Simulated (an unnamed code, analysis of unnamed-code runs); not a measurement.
**V_B (−1) in a 96-atom cell of BN (P6_3/mmc)**

Wanted: the geometry of V_B at charge −1 in BN (P6_3/mmc), and the states that it brings. We take a cell of 96 host atoms with 1 B taken out.

Calculated with the unnamed code; plane-wave PAW DFT, LDA; relaxation and single points of a defect supercell at fixed charge in a uniform background.

### Step 1. Starting point

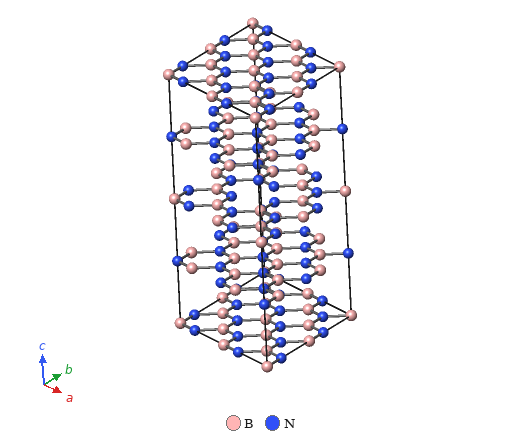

Start, viewed slightly off an axis; boron pink, nitrogen blue. Some periodic images of atoms are drawn too.

The cell holds 95 atoms: 47 B and 48 N. Cell: a = 8.674 Å, b = 8.674 Å, c = 13.322 Å, α = 90.0°, β = 90.0°, γ = 120.0°. It derives from BN (space group P6_3/mmc). Nearest the centre at fractional (0.500, 0.667, 0.375): N82 at 1.45 Å, N81 at 1.45 Å, N36 at 1.45 Å, B76 at 2.50 Å, B30 at 2.50 Å, B6 at 2.50 Å, B29 at 2.50 Å, B77 at 2.50 Å. The cell carries charge −1.

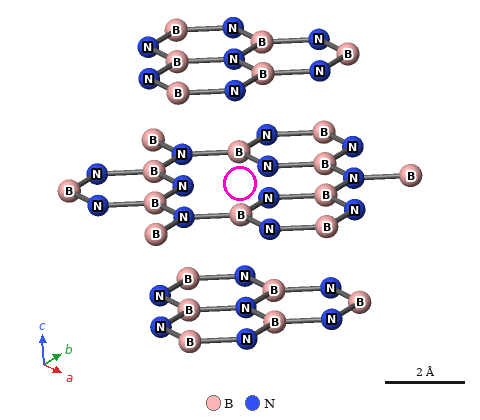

The atoms within 5 Å of the centre. A ring marks the centre wherever it is empty.

Screening for the image-charge correction: ε∞ = (4.79, 4.79, 2.73), ε0 = (6.56, 6.56, 3.17), from a response run on this crystal (DFPT, PBEsol) at that run's own cell.

The cell's shortest repeat is 8.7 Å.

The total moment is held at 2 μB.

### Step 2. Relaxing the atoms, LDA

Each atom starts 0.05 Å or so off its site in a random direction: a symmetric start keeps its symmetry, and would miss off-centre moves and Jahn–Teller distortions. Forces are taken at the zone centre alone. The cell holds 1 electron more than the neutral one, with a uniform background that keeps it neutral on the whole. The moment is locked at 2 μB to get this spin state; other moments, where tried, are runs of their own.

Contents of qm1_M2.relax_smeared/input.yaml:

```yaml
crystal:
  lattice:
    - [3.756, 2.168528, 0.0]
    - [-3.756, 2.168528, 0.0]
    - [0.0, 0.0, 6.661]
  atoms:
    - { symbol: B, position: [0.0, 0.66666667, 0.25] }
    - { symbol: B, position: [0.33333333, 0.33333333, 0.25] }
    - { symbol: B, position: [0.66666667, 0.0, 0.25] }
    - { symbol: B, position: [0.0, 0.33333333, 0.75] }
    - { symbol: B, position: [0.33333333, 0.0, 0.75] }
    - { symbol: B, position: [0.66666667, 0.66666667, 0.75] }
    - { symbol: "N", position: [0.0, 0.33333333, 0.25] }
    - { symbol: "N", position: [0.33333333, 0.0, 0.25] }
    - { symbol: "N", position: [0.66666667, 0.66666667, 0.25] }
    - { symbol: "N", position: [0.0, 0.66666667, 0.75] }
    - { symbol: "N", position: [0.33333333, 0.33333333, 0.75] }
    - { symbol: "N", position: [0.66666667, 0.0, 0.75] }
  supercell: [2, 2, 2]
  defects: [{ vacancy: 75 }]
total_charge: -1
basis:
  ecutwfc: 420
  xc_grid: 2
hamiltonian:
  xc: lda
kpoints:
  mp_grid: { grid: [1, 1, 1] }
magnetization:
  spin_polarized: true
  initial_magnetization: 2
  spin_locking: { lock_magnetization: hard }
scf:
  occupations: { method: fermi_dirac, width: 0.01 }
  max_iter: 100
output:
  forces: true
  charged_corrections: { epsilon: [4.79, 4.79, 2.73], static_epsilon: [6.56, 6.56, 3.17] }
relax:
  f_tol: 0.01
  max_steps: 80
  random_displacement: { amplitude: 0.05, seed: 7 }
checkpoint:
  write: "../qm1_M2.relax_smeared.run"
  compress: false
  write_wavefunctions: true
  write_every: 100000
```

Command:

```sh
> dft run input.yaml --threads 4 --pin off --max-ram 7536MiB --backend cpu --events-out ev --progress --plain --runs-dir out
```

Numbers of over 12 decimals in the logs are rounded to 6 here.

The program printed:

```text
[... repeated set-up lines and file paths are left out, and long positions are rounded to six places ...]
Engine: dft, x86_64-unknown-linux-gnu
Pseudopotentials: kind: paw
Pseudopotential: B, paw, valence charge 3, recommended cutoff 420 eV (normal), B.paw
Pseudopotential: N, paw, valence charge 5, recommended cutoff 420 eV (normal), N.paw
Functional definition: SPW92
  exchange = slater_x
  correlation = pw_c
Crystal: 95 atoms, lattice volume = 868.061 Å³
Basis set: ecut = 420 eV, 17007 PW (Γ), exchange–correlation on 120×120×180 points (8 copies of the dense FFT grid, shifted against one another)
Bands: 287, of which v1, the nominal top of the filled ones, is band 191 counted from 1 (190 counted from 0)
Symmetry: 1 space group operations
k-points: 1
Non-local potential: B, projectors of the file, l = 0: 2, l = 1: 2, l = 2: 1
Non-local potential: N, projectors of the file, l = 0: 2, l = 1: 2, l = 2: 1
PAW form: soft (Blöchl's): semilocal exchange-correlation on the pseudo side does not see the compensation charge
PAW frozen core: B, regenerated for the run's functional, and the local potential with it (the file was generated under x = pbe(κ = 0.804, μ = 0.219515), c = pbe(β = 0.066725))
PAW frozen core: N, regenerated for the run's functional, and the local potential with it (the file was generated under x = pbe(κ = 0.804, μ = 0.219515), c = pbe(β = 0.066725))
PAW one-centre angular grid: B, 110 points (default); XC on 64 Gauss nodes
PAW one-centre angular grid: N, 110 points (default); XC on 64 Gauss nodes
Starting moments: Σ|m| = 2 μB on 95 of 95 sites
Initial wavefunctions: pseudopotential atomic-orbital guess
Functional: x = slater, c = lda
SCF iter   1: F=—  HF=-25156.118261 eV  |F-HF|=—  |Δ(HF+E_count)|=         —  Δρ=7.25e-2 (↑7.19e-2 ↓7.25e-2)  dr2=1.71e2  dr2_m=1.27e0  M=2.000 μB ∫|m|=2.048 μB  β_m=0.30  ethr=3.10e-3  ⟨swp⟩=6.0  Hψ=2598  notcnv=0  defer=90
preconditioner: auto → Resta (q_TF=auto, 2.379 Å⁻¹)  ε∞=3.2  [insulator: Δε(μ)=0.417 eV  Ē_g=16.530 eV  σ=0.010 eV  W_gap=1.00  n_scr=196 (ndim 8)  ℏωp=24.6 eV  f_vac=0.000  D(μ)=0.00/eV (n_scr^D=0)  ε∞_Penn≈3.2]
spin=Collinear: Resta preconditioning applied to the charge; magnetization (m = ρ↑ − ρ↓) channel mixes plain (no charge-response kernel on spin).
SCF iter   2: F=—  HF=-25114.285498 eV  |F-HF|=—  |Δ(HF+E_count)|=    4.18e1  Δρ=4.21e-2 (↑4.17e-2 ↓4.21e-2)  dr2=5.67e1  dr2_m=6.21e-1  M=2.000 μB ∫|m|=2.049 μB  β_m=0.48  ethr=3.10e-3  ⟨swp⟩=2.0  Hψ=1054  notcnv=0  defer=180
SCF iter   3: F=—  HF=-25092.796297 eV  |F-HF|=—  |Δ(HF+E_count)|=    2.15e1  Δρ=1.27e-2 (↑1.26e-2 ↓1.27e-2)  dr2=4.54e0  dr2_m=6.40e-2  M=2.000 μB ∫|m|=2.104 μB  β_m=0.62  ethr=3.10e-3  ⟨swp⟩=2.0  Hψ=788  notcnv=0  defer=180
SCF iter   4: F=—  HF=-25090.911137 eV  |F-HF|=—  |Δ(HF+E_count)|=    1.89e0  Δρ=2.11e-3 (↑2.00e-3 ↓2.11e-3)  dr2=1.38e-1  dr2_m=1.75e-3  M=2.000 μB ∫|m|=2.184 μB  β_m=0.77  ethr=1.19e-3  ⟨swp⟩=2.5  Hψ=989  notcnv=0  defer=180
SCF iter   5: F=—  HF=-25090.919660 eV  |F-HF|=—  |Δ(HF+E_count)|=   8.52e-3  Δρ=1.88e-3 (↑1.22e-3 ↓1.88e-3)  dr2=9.09e-2  dr2_m=1.90e-3  M=2.000 μB ∫|m|=2.179 μB  β_m=0.66  ethr=3.62e-5  ⟨swp⟩=3.0  Hψ=743  notcnv=0  defer=180
SCF iter   6: F=—  HF=-25090.905908 eV  |F-HF|=—  |Δ(HF+E_count)|=   1.38e-2  Δρ=3.90e-4 (↑3.39e-4 ↓3.90e-4)  dr2=3.15e-3  dr2_m=5.75e-5  M=2.000 μB ∫|m|=2.182 μB  β_m=0.68  ethr=2.38e-5  ⟨swp⟩=2.5  Hψ=699  notcnv=0  defer=180
SCF iter   7: F=—  HF=-25090.905970 eV  |F-HF|=—  |Δ(HF+E_count)|=   6.20e-5  Δρ=1.08e-4 (↑1.05e-4 ↓1.08e-4)  dr2=2.92e-4  dr2_m=3.34e-6  M=2.000 μB ∫|m|=2.182 μB  β_m=0.70  ethr=8.24e-7  ⟨swp⟩=2.0  Hψ=836  notcnv=0  defer=180
SCF iter   8: F=—  HF=-25090.907005 eV  |F-HF|=—  |Δ(HF+E_count)|=   1.03e-3  Δρ=4.18e-5 (↑3.85e-5 ↓4.18e-5)  dr2=4.94e-5  dr2_m=4.31e-7  M=2.000 μB ∫|m|=2.182 μB  β_m=0.70  ethr=7.65e-8  ⟨swp⟩=2.0  Hψ=816  notcnv=0  defer=180
SCF iter   9: F=—  HF=-25090.907009 eV  |F-HF|=—  |Δ(HF+E_count)|=   3.67e-6  Δρ=1.37e-5 (↑1.17e-5 ↓1.37e-5)  dr2=4.98e-6  dr2_m=7.09e-8  M=2.000 μB ∫|m|=2.182 μB  β_m=0.64  ethr=1.29e-8  ⟨swp⟩=2.0  Hψ=706  notcnv=0  defer=180
SCF iter  10: F=-25090.907009 eV  HF=-25090.907009 eV  |F-HF|=5.44e-8  |Δ(HF+E_count)|=   2.20e-8  Δρ=4.05e-6 (↑3.44e-6 ↓4.05e-6)  dr2=3.51e-7  dr2_m=1.09e-8  M=2.000 μB ∫|m|=2.182 μB  ethr=6.54e-10  ⟨swp⟩=3.5  Hψ=1384  notcnv=0
SCF 1 converged in 10 iterations: F = -25090.907009 eV  dr2 = 3.51e-7
  greatest PAW one-centre occupation: 0.820 electrons in one spin orbital (limit 2), on the N atom at site 81 (counted from 0), in its partial waves of l = 0
relax step   1: F+E_penalty+E_count = -25090.90700867 eV  Δ(F+E_penalty+E_count) = +0.000e0 eV  max|allowed force component| = 4.692e0 eV/Å  Δτ_max = 0.0000 Å  (10 SCF iters, dr2 threshold 2.50e-6 eV, accepted)
[... the SCF cycles and remarks between the steps are left out from here to the last step ...]
relax step   2: F+E_penalty+E_count = -25094.64308413 eV  Δ(F+E_penalty+E_count) = -3.736e0 eV  max|allowed force component| = 2.395e0 eV/Å  Δτ_max = 0.1582 Å  (7 SCF iters, dr2 threshold 1.00e-4 eV, accepted)
relax step   3: F+E_penalty+E_count = -25095.82334416 eV  Δ(F+E_penalty+E_count) = -1.180e0 eV  max|allowed force component| = 7.777e-1 eV/Å  Δτ_max = 0.2000 Å  (7 SCF iters, dr2 threshold 1.00e-4 eV, accepted)
relax step   4: F+E_penalty+E_count = -25095.92366374 eV  Δ(F+E_penalty+E_count) = -1.003e-1 eV  max|allowed force component| = 1.022e-1 eV/Å  Δτ_max = 0.1346 Å  (7 SCF iters, dr2 threshold 6.38e-5 eV, accepted)
relax step   5: F+E_penalty+E_count = -25095.94601894 eV  Δ(F+E_penalty+E_count) = -2.236e-2 eV  max|allowed force component| = 5.823e-2 eV/Å  Δτ_max = 0.0469 Å  (9 SCF iters, dr2 threshold 6.53e-7 eV, accepted)
relax step   6: F+E_penalty+E_count = -25095.97696633 eV  Δ(F+E_penalty+E_count) = -3.095e-2 eV  max|allowed force component| = 1.423e-2 eV/Å  Δτ_max = 0.0567 Å  (9 SCF iters, dr2 threshold 2.12e-7 eV, accepted)
relax step   7: F+E_penalty+E_count = -25095.98281059 eV  Δ(F+E_penalty+E_count) = -5.844e-3 eV  max|allowed force component| = 1.525e-2 eV/Å  Δτ_max = 0.0379 Å  (10 SCF iters, accepted)
relax step   8: F+E_penalty+E_count = -25095.98435043 eV  Δ(F+E_penalty+E_count) = -1.540e-3 eV  max|allowed force component| = 1.302e-2 eV/Å  Δτ_max = 0.0383 Å  (8 SCF iters, accepted)
relax step   9: F+E_penalty+E_count = -25095.98448540 eV  Δ(F+E_penalty+E_count) = -1.350e-4 eV  max|allowed force component| = 1.161e-2 eV/Å  Δτ_max = 0.0054 Å  (7 SCF iters, dr2 threshold 1.23e-7 eV, accepted)
SCF iter   1: F=—  HF=-25095.986549 eV  |F-HF|=—  |Δ(HF+E_count)|=         —  Δρ=6.09e-4 (↑6.09e-4 ↓6.00e-4)  dr2=9.97e-3  dr2_m=3.36e-4  M=2.000 μB ∫|m|=2.196 μB  β_m=0.30  ethr=2.68e-5  ⟨swp⟩=5.0  Hψ=1600  notcnv=0  defer=180
SCF iter   2: F=—  HF=-25095.984792 eV  |F-HF|=—  |Δ(HF+E_count)|=   1.76e-3  Δρ=4.18e-4 (↑4.18e-4 ↓4.14e-4)  dr2=4.06e-3  dr2_m=1.81e-4  M=2.000 μB ∫|m|=2.196 μB  β_m=0.58  ethr=2.61e-6  ⟨swp⟩=1.0  Hψ=662  notcnv=0  defer=180
SCF iter   3: F=—  HF=-25095.983671 eV  |F-HF|=—  |Δ(HF+E_count)|=   1.12e-3  Δρ=5.90e-5 (↑4.77e-5 ↓5.90e-5)  dr2=1.13e-4  dr2_m=6.76e-6  M=2.000 μB ∫|m|=2.196 μB  β_m=0.79  ethr=1.06e-6  ⟨swp⟩=2.0  Hψ=683  notcnv=0  defer=180
SCF iter   4: F=—  HF=-25095.983622 eV  |F-HF|=—  |Δ(HF+E_count)|=   4.87e-5  Δρ=2.82e-5 (↑1.94e-5 ↓2.82e-5)  dr2=2.17e-5  dr2_m=5.02e-7  M=2.000 μB ∫|m|=2.196 μB  β_m=0.68  ethr=2.97e-8  ⟨swp⟩=2.0  Hψ=693  notcnv=0  defer=180
SCF iter   5: F=—  HF=-25095.984600 eV  |F-HF|=—  |Δ(HF+E_count)|=   9.78e-4  Δρ=1.06e-5 (↑7.15e-6 ↓1.06e-5)  dr2=3.59e-6  dr2_m=7.35e-8  M=2.000 μB ∫|m|=2.196 μB  β_m=0.67  ethr=5.68e-9  ⟨swp⟩=2.0  Hψ=728  notcnv=0  defer=180
SCF iter   6: F=—  HF=-25095.984599 eV  |F-HF|=—  |Δ(HF+E_count)|=   7.65e-7  Δρ=3.02e-6 (↑2.91e-6 ↓3.02e-6)  dr2=4.43e-7  dr2_m=3.90e-9  M=2.000 μB ∫|m|=2.196 μB  β_m=0.78  ethr=9.41e-10  ⟨swp⟩=2.0  Hψ=706  notcnv=0  defer=180
SCF iter   7: F=—  HF=-25095.984599 eV  |F-HF|=—  |Δ(HF+E_count)|=   8.24e-8  Δρ=1.97e-6 (↑1.82e-6 ↓1.97e-6)  dr2=1.20e-7  dr2_m=9.87e-10  M=2.000 μB ∫|m|=2.196 μB  β_m=0.71  ethr=2.62e-11  ⟨swp⟩=4.0  Hψ=1354  notcnv=0
SCF iter   8: F=-25095.984599 eV  HF=-25095.984599 eV  |F-HF|=4.91e-10  |Δ(HF+E_count)|=   3.13e-8  Δρ=3.16e-7 (↑2.73e-7 ↓3.16e-7)  dr2=3.09e-9  dr2_m=1.37e-10  M=2.000 μB ∫|m|=2.196 μB  ethr=2.62e-11  ⟨swp⟩=3.0  Hψ=1342  notcnv=0
SCF 10 converged in 8 iterations: F = -25095.984599 eV  dr2 = 3.09e-9
relax step  10: F+E_penalty+E_count = -25095.98459914 eV  Δ(F+E_penalty+E_count) = -1.137e-4 eV  max|allowed force component| = 5.801e-3 eV/Å  Δτ_max = 0.0105 Å  (8 SCF iters, accepted)
NSCF: frozen V_eff on 1 k-points
the band table was solved once a step of the walk had ended and its energy, with any forces and stress, was formed, with the checks that follow a solve (2733 applications of the Hamiltonian). They found nothing against the state; [...]
SCF converged after 8 iterations
Stability checked in part: among states of this total moment the steps that led to this state did not find it unstable. No probe was made; neither looks for a lower state of another moment (fixed_total_moment; see scf.lower_state_search)
Magnetization: 2.0000 μB (192.0000 up, 190.0000 down)
Absolute magnetization: 2.1987 μB (∫|ρ↑−ρ↓|, with the PAW one-centre terms)
Spin contamination: 0.0075 ħ² per cell (⟨S²⟩ above its minimum at these occupations)
Per-site moments (μB) at R_I (Å): [(-5.768829415742512e-5, 0.595759), (-5.761637166709876e-5, 0.595769), (-5.7934530209119785e-5, 0.595771), [... 92 left out ...]
Free energy (F): -25095.984599 eV
Harris-Foulkes:  -25095.984599 eV  (|F-HF|=4.91e-10)
Internal energy: -25095.984599 eV  (E = F + TS)
E sigma→0 (E₀):  -25095.984599 eV
Fermi energy:    5.943001 (↑ 6.782325, ↓ 5.900495) eV
--- Per-component energies (eV) ---
  E_band       = -1022.421240
  E_kinetic    = 8740.421642
  E_local      = -16840.976937  (includes V_loc(G=0)·N_el)
  E_nonlocal   = 2866.360745
  E_hartree    = 5398.716989
  E_xc         = -4343.448597
  E_vxc        = -5418.384451  (∫ρ·V_xc dr)
  E_paw        = -9131.727523  (= ΣΔE_a)
  E_vpaw       = -1167.280982  (= ΣTr[D̂ρ^β])
  E_aug_tail   = 0.004644  (compensation charges beyond the density's cutoff)
  E_ewald      = -11791.331887
  E_core_change = 5.996325  (= ΣΔE_core)
  E_smearing   = -0.000000  (= −TS)
  E_closure    = 0.000000  (closes the sum)
  E_deformation_potential = -13.415567  (in the stress; not in F)
  Σ components = -25095.984599   (vs F -25095.984599, Δ=0.00e0)
--- Forces (eV/Å), atoms counted from 1 ---
  atom   1  B      0.00123663    -0.00279810    -0.00154612
  atom   2  B      0.00040135    -0.00080359    -0.00210373
  [... 3 atoms left out ...]
  atom   6  B      0.00138508    -0.00013401    -0.00270964
  [... 22 atoms left out ...]
  atom  29  B      0.00010987    -0.00226176     0.00032094
  atom  30  B     -0.00175950     0.00234154     0.00314002
  [... 5 atoms left out ...]
  atom  36  N     -0.00035223    -0.00007601     0.00580063
  [... 16 atoms left out ...]
  atom  53  B     -0.00265699     0.00344156    -0.00443282
  [... 4 atoms left out ...]
  atom  58  N     -0.00553947     0.00152775    -0.00250427
  [... 17 atoms left out ...]
  atom  76  B      0.00046209     0.00197281     0.00035564
  atom  77  B      0.00087239     0.00255159     0.00006299
  [... 3 atoms left out ...]
  atom  81  N     -0.00169733    -0.00137341     0.00278074
  atom  82  N      0.00259609    -0.00284459     0.00146424
  [... 13 atoms left out ...]
  max |Σ_I F_I| component: 2.99e-5 eV/Å
--- Charged-cell corrections in eV (Makov–Payne, q = -1.000 e, ε = [6.560, 6.560, 3.170]) ---
  F (periodic)     = -25095.984599  (uncorrected; the corrections below are reported, never added to it)
  E_corr1          = +0.280647  (monopole, q²α_M/2ε̄L, of the cell on which ε is isotropic)
  F Makov-Payne    = -25095.703952  (F + E_corr1; no measured alignment; for a localised charge, not one spread in a band: unchecked)
  no potential alignment in this run, which stands beside a crystal: run the host's input off dft write-host-input, and read the two finished runs by dft place-levels (neither reads a slab, a wire or a sheet, whose cell leaves a vacuum)
--- Band table (eV) ---
  k-point 0 ↑: bands = ["-13.5996", "-13.2139", "-13.2069", "-12.4172", [... 279 left out ...] "16.0805", "16.0842", "16.0846", "16.0869"]
  k-point 0 ↓: bands = ["-13.5996", "-13.2141", "-13.2055", "-12.3416", [... 279 left out ...] "16.0849", "16.0876", "16.0889", "16.0889"]
--- Relaxed structure (10 steps of the walk, 10 accepted, 0 SCFs on fresh bases) ---
  F+E_penalty+E_count = -25095.98459914 eV   max|allowed force component| = 5.801e-3 eV/Å
  atoms:
    - { symbol: B, position: [0.000174, 0.333047, 0.131936] }
    - { symbol: B, position: [0.166825, 0.166384, 0.131934] }
    [... 3 atoms left out ...]
    - { symbol: B, position: [0.334819, 0.335052, 0.374835] }
    [... 22 atoms left out ...]
    - { symbol: B, position: [0.168957, 0.500935, 0.374808] }
    - { symbol: B, position: [0.334055, 0.831126, 0.374919] }
    [... 5 atoms left out ...]
    - { symbol: N, position: [0.324439, 0.490540, 0.374325] }
    [... 16 atoms left out ...]
    - { symbol: B, position: [0.665793, -0.003009, 0.374981] }
    [... 4 atoms left out ...]
    - { symbol: N, position: [0.499924, 0.331386, 0.375049] }
    [... 17 atoms left out ...]
    - { symbol: B, position: [0.665015, 0.500153, 0.374988] }
    - { symbol: B, position: [0.830889, 0.831899, 0.374997] }
    [... 3 atoms left out ...]
    - { symbol: N, position: [0.499928, 0.841508, 0.374692] }
    - { symbol: N, position: [0.675404, 0.666034, 0.374824] }
    [... 13 atoms left out ...]
```

The job ended after 45 s (4 threads of AMD EPYC 9R45, shared host; peak memory 1.6 GiB).

Relaxation path:

```tsv
step	energy less that of the first step (eV)	largest force component (eV/Å)
1	0.0000	4.6923
2	-3.7361	2.3948
3	-4.9163	0.7777
4	-5.0167	0.1022
5	-5.0390	0.0582
6	-5.0700	0.0142
7	-5.0758	0.0152
8	-5.0773	0.0130
9	-5.0775	0.0116
10	-5.0776	0.0058
```

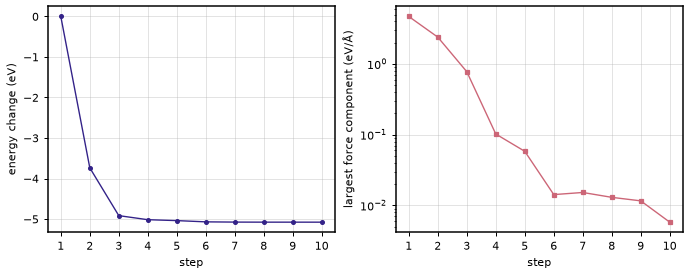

Energy and largest force along the relaxation.

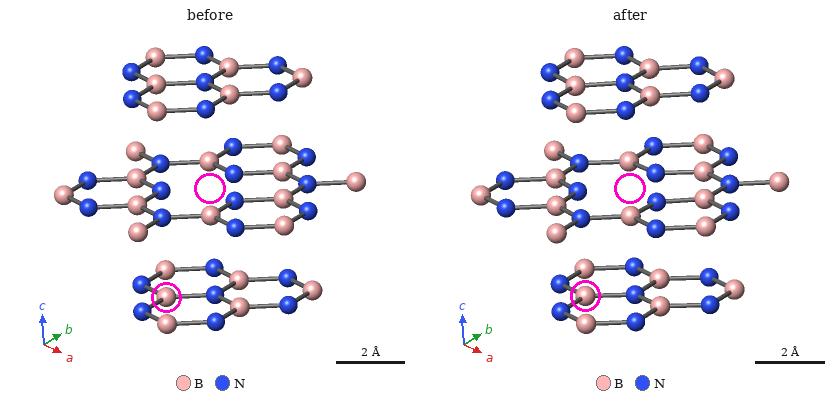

Before and after: the atoms that start within 5 Å of the centre. B27, which moves most, is ringed if it is among them. A ring with no atom in it marks the empty centre.

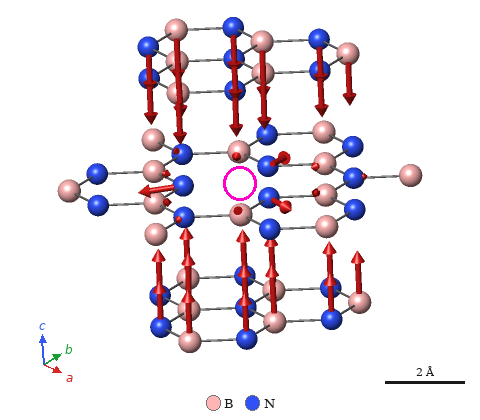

Displacements in the relaxation from the typed sites near the centre, exaggerated, the mean shift taken out; the longest in the cell stands for 0.11 Å. A ring marks the centre wherever it is empty.

The atoms that moved most (Å, from the sites as typed, ahead of the random displacement, the mean shift of all atoms taken out):

```tsv
atom	dx	dy	dz	length
B27	-0.001	0.003	0.107	0.107
B74	-0.003	-0.001	0.107	0.107
B73	0.002	-0.001	0.107	0.107
B85	-0.002	-0.002	-0.106	0.106
B84	0.003	-0.002	-0.106	0.106
B39	0.001	0.003	-0.105	0.105
B26	0.000	0.001	0.096	0.096
B49	-0.001	0.001	0.095	0.095
```

The largest force component ends at 0.0058 eV/Å, within the tolerance of 0.01 eV/Å. The energy fell by 5.08 eV, counted from the randomly displaced start.

Neighbours of the ideal centre at the end:

```tsv
atom	distance (Å)
N81	1.517
N82	1.524
N36	1.525
B53	2.481
B30	2.482
B77	2.486
B29	2.487
B76	2.490
B6	2.491
```

[end of part 1 of 2]

[Logs are printed without paths, hosts, clocks, repeated set-up lines and the standing remarks that a program may print on its own settings, such as how far it seeks lower states.]

[Hosts, paths, dates, database ids (printed as entryN), source tags and the programs' standing remarks are cut or masked in the printed files.]

[A defect's name tells the site on which it was built; relaxed atoms can leave that site.]

[For some hosts the program warned that the k-mesh of the response run may be too coarse for force constants and the static dielectric constant; such warnings are not shown here.]
